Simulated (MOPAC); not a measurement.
**PM7-HH run of AsH3 (arsine)**

Wanted: a geometry optimisation of AsH3 (arsine). 

The results are computed with MOPAC 23.2.5.

8 further runs of the same task are left out: 8 set aside as unsound or not needed.

**Measured values to compare with.**

NIST CCCBDB quotes, for the gas: dipole moment 0.2 D.

CRC Handbook of Chemistry and Physics quotes, for the gas at 298.15 K: heat of formation 15.9 kcal/mol.

The results are compared with them further down.

## 1. Starting point

The species is AsH3 (4 atoms), meant as a singlet with charge 0. SMILES: `[AsH3]`. All atoms were displaced at random from a relaxed shape. The run starts from this shape.

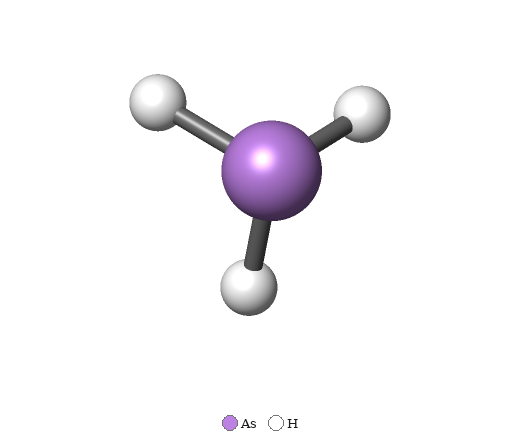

The structure, seen from a chosen angle (arsenic purple, hydrogen white).

## 2. A structure relaxation at PM7-HH

File calc.mop:

```
mullik gnorm=0.05 disp cycles=300 singlet precise pm7-hh aux(precision=9) threads=1
optimise of AsH3

As    -0.212402     0.497046    -0.351601
H      0.346076     0.631912     1.057072
H     -1.054463    -0.704530     0.049714
H      0.941688    -0.409463    -0.777388
```

Run with:

```
$ mopac calc.mop
```

calc.out:

```text
MOPAC v23.2.5
PM7-HH CALCULATION RESULTS

 *  PM7        - The PM7 Hamiltonian to be used
 *  SINGLET    - SPIN STATE DEFINED AS A SINGLET
 *  PRECISE    - TIGHTER CRITERIA TO BE USED
 *  THREADS=1  - MULTI-THREADING NOT USED
 *  CYCLES=    - DO A MAXIMUM OF 300 STEPS
 *  GNORM      - EXIT WHEN GRADIENT NORM DROPS BELOW 0.050
 *  AUX        - OUTPUT AUXILIARY INFORMATION
 *  DISP       - PRINT DISPERSION AND HYDROGEN BOND ENERGIES
 *  MULLIK     - THE MULLIKEN ANALYSIS TO BE PERFORMED
mullik gnorm=0.05 disp cycles=300 singlet precise pm7-hh aux(precision=9) threads=1
 optimise of AsH3

   ATOM   CHEMICAL          X               Y               Z
  NUMBER   SYMBOL      (ANGSTROMS)     (ANGSTROMS)     (ANGSTROMS)

     1      As         -0.21240200  *   0.49704600  *  -0.35160100  *
     2       H          0.34607600  *   0.63191200  *   1.05707200  *
     3       H         -1.05446300  *  -0.70453000  *   0.04971400  *
     4       H          0.94168800  *  -0.40946300  *  -0.77738800  *

          CARTESIAN COORDINATES

    NO.       ATOM           X           Y           Z

     1        As         -0.2124      0.4970     -0.3516
     2         H          0.3461      0.6319      1.0571
     3         H         -1.0545     -0.7045      0.0497
     4         H          0.9417     -0.4095     -0.7774

           Empirical Formula: H3 As  =     4 atoms

      MOLECULAR POINT GROUP   :   C1

 SINGLET STATE CALCULATION

      RHF CALCULATION, NO. OF DOUBLY OCCUPIED LEVELS = 4

          Geometry optimization using EF

          DIAGONAL MATRIX USED AS START HESSIAN

 CYCLE:     1 TIME:   0.000 TIME LEFT:  2.00D  GRAD.:    19.283 HEAT: -3.025279
 CYCLE:     2 TIME:   0.008 TIME LEFT:  2.00D  GRAD.:    17.519 HEAT: -3.446714
 CYCLE:     3 TIME:   0.000 TIME LEFT:  2.00D  GRAD.:     7.373 HEAT: -3.996843
 CYCLE:     4 TIME:   0.000 TIME LEFT:  2.00D  GRAD.:     3.565 HEAT: -4.050193
 CYCLE:     5 TIME:   0.000 TIME LEFT:  2.00D  GRAD.:     2.538 HEAT: -4.071465
 CYCLE:     6 TIME:   0.000 TIME LEFT:  2.00D  GRAD.:     2.546 HEAT: -4.079283
 CYCLE:     7 TIME:   0.000 TIME LEFT:  2.00D  GRAD.:     1.597 HEAT: -4.089584
 CYCLE:     8 TIME:   0.008 TIME LEFT:  2.00D  GRAD.:     0.740 HEAT: -4.091159
 CYCLE:     9 TIME:   0.000 TIME LEFT:  2.00D  GRAD.:     0.380 HEAT: -4.091615
 CYCLE:    10 TIME:   0.000 TIME LEFT:  2.00D  GRAD.:     0.201 HEAT: -4.091737
 CYCLE:    11 TIME:   0.000 TIME LEFT:  2.00D  GRAD.:     0.134 HEAT: -4.091848
 CYCLE:    12 TIME:   0.000 TIME LEFT:  2.00D  GRAD.:     0.072 HEAT: -4.091891
 CYCLE:    13 TIME:   0.000 TIME LEFT:  2.00D  GRAD.:     0.019 HEAT: -4.091897

     GRADIENT =  0.01896 IS LESS THAN CUTOFF =  0.05000

 -------------------------------------------------------------------------------
 mullik gnorm=0.05 disp cycles=300 singlet precise pm7-hh aux(precision=9) threads=1
 optimise of AsH3

     GEOMETRY OPTIMISED USING EIGENVECTOR FOLLOWING (EF).
     SCF FIELD WAS ACHIEVED

                              PM7-HH CALCULATION

          FINAL HEAT OF FORMATION =         -4.09190 KCAL/MOL =     -17.12050 KJ/MOL

          TOTAL ENERGY            =      -3891.29808 KCAL/MOL = ELECTRONIC ENERGY + CORE-CORE REPULSION
          ENERGY OF ATOMS         =       3886.60246 KCAL/MOL
                              SUM =         -4.69562 KCAL/MOL
          DISPERSION ENERGY       =         -0.00359 KCAL/MOL
          H - H CORRECTION ENERGY =          0.60731 KCAL/MOL
                              SUM =         -4.09190 KCAL/MOL = FINAL HEAT OF FORMATION

          TOTAL ENERGY            =       -168.74266 EV
          ELECTRONIC ENERGY       =       -302.69543 EV
          CORE-CORE REPULSION     =        133.95278 EV
          COSMO AREA              =         67.66 SQUARE ANGSTROMS
          COSMO VOLUME            =         50.76 CUBIC ANGSTROMS

          GRADIENT NORM           =          0.01896          =       0.00948 PER ATOM
          IONIZATION POTENTIAL    =          9.510139 EV
          HOMO LUMO ENERGIES (EV) =         -9.510 -1.355
          NO. OF FILLED LEVELS    =          4
          MOLECULAR WEIGHT        =         77.9453         POINT GROUP:  C3v

          MOLECULAR DIMENSIONS (Angstroms)

            Atom       Atom       Distance
            H     4    H     2     2.27432
            H     3    H     2     1.96957
            H     2   As     1     0.77669

          SCF CALCULATIONS        =         14

          WALL-CLOCK TIME         =      0.031 SECONDS
          COMPUTATION TIME        =      0.027 SECONDS

   ATOM   CHEMICAL          X               Y               Z
  NUMBER   SYMBOL      (ANGSTROMS)     (ANGSTROMS)     (ANGSTROMS)

     1      As         -0.20556019  *   0.48116917  *  -0.34147742  *
     2       H          0.34064747  *   0.70682309  *   1.06497787  *
     3       H         -1.12438216  *  -0.68242127  *   0.01811650  *
     4       H          0.95804738  *  -0.36959699  *  -0.84097921  *

                             CARTESIAN COORDINATES

   1   As       -0.205560187     0.481169173    -0.341477422
   2    H        0.340647467     0.706823093     1.064977871
   3    H       -1.124382163    -0.682421268     0.018116499
   4    H        0.958047384    -0.369596993    -0.840979206

           Empirical Formula: H3 As  =     4 atoms

      MOLECULAR POINT GROUP   :   C3v

                  EIGENVALUES
 -18.33076 -13.65274 -13.65221  -9.51014  -1.35467  -1.35465  -1.13928  -1.13928
  -1.08567   3.86561   3.86593   3.95697

              NET ATOMIC CHARGES AND DIPOLE CONTRIBUTIONS

  ATOM NO.   TYPE          CHARGE      No. of ELECS.   s-Pop       p-Pop       d-Pop
    1         As          -0.209730        5.2097     1.64621     3.32205     0.24146
    2          H           0.069910        0.9301     0.93009
    3          H           0.069917        0.9301     0.93008
    4          H           0.069903        0.9301     0.93010
 DIPOLE           X         Y         Z       TOTAL
 POINT-CHG.     0.266    -0.601     0.425     0.782
 HYBRID         0.124    -0.281     0.199     0.366
 SUM            0.390    -0.882     0.624     1.149

          ATOMIC ORBITAL ELECTRON POPULATIONS

     Atom    s        px        py        pz      x^2-y^2     xz        z^2       yz        xy
    1 As   1.64621   1.01515   1.21558   1.09133   0.00845   0.04552   0.07271   0.01931   0.09547
    2  H   0.93009
    3  H   0.93008
    4  H   0.93010

           MULLIKEN POPULATION ANALYSIS

        MULLIKEN POPULATIONS AND CHARGES

      NO.  ATOM   POPULATION      CHARGE
        1   As     5.258099     -0.258099
        2    H     0.913967      0.086033
        3    H     0.913960      0.086040
        4    H     0.913974      0.086026

 *                    *
 * JOB ENDED NORMALLY *
 *                    *

 TOTAL JOB TIME:             0.03 SECONDS

 == MOPAC DONE ==
```

Wall time 0.06 s (1 thread of Arm Neoverse N1, shared host).

Steps, from the record of the run:

```tsv
step	energy from the first frame kept (eV)	largest force (eV/Å)
0	0.0000	0.5111
1	-0.0183	0.5881
2	-0.0421	0.2078
3	-0.0444	0.0907
4	-0.0454	0.0720
5	-0.0457	0.0781
6	-0.0462	0.0526
7	-0.0462	0.0245
8	-0.0462	0.0119
9	-0.0462	0.0053
10	-0.0463	0.0040
11	-0.0463	0.0024
12	-0.0463	0.0006
```

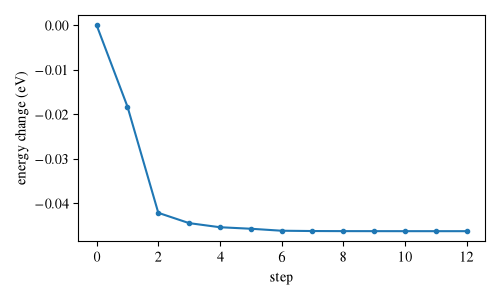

Energy along the run.

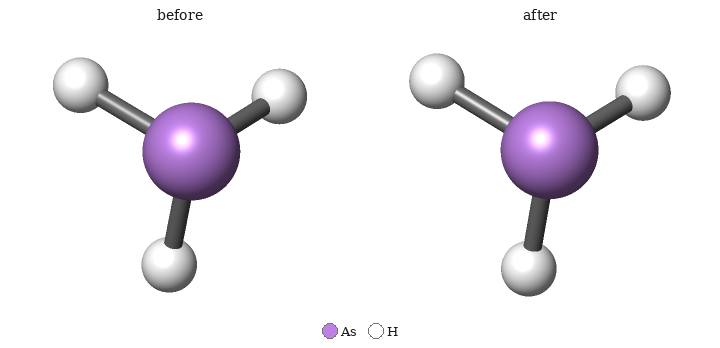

Before and after, at one scale.

After the run. Bond lengths: As1–H2 1.526 Å, As1–H3 1.526 Å, As1–H4 1.526 Å. Angles: H2–As1–H3 96.4°, H2–As1–H4 96.4°, H3–As1–H4 96.4°.

## 3. Summary of results

At PM7-HH:

| quantity | value |
| --- | --- |
| total energy at the end | -6.20118 Eh |
| dipole moment | 1.15 D |
| HOMO energy | -9.51 eV |
| LUMO energy | -1.35 eV |
| HOMO–LUMO gap | 8.15 eV |
| dispersion energy | -0.02 kJ/mol |
| heat of formation | -4.1 kcal/mol |

**Reading.** At the final geometry: Bond lengths: As1–H2 1.526 Å, As1–H3 1.526 Å, As1–H4 1.526 Å. Angles: H2–As1–H3 96.4°, H2–As1–H4 96.4°, H3–As1–H4 96.4°. The optimisation took 12 steps and changed the energy by -0.046 eV. Experiment gives 0.20 D for the dipole moment (NIST CCCBDB), so the computed value is 0.95 D (474 %) too high. The measured heat of formation at 298 K is 15.9 kcal/mol (CRC Handbook of Chemistry and Physics); the method is off by -20.0 kcal/mol.
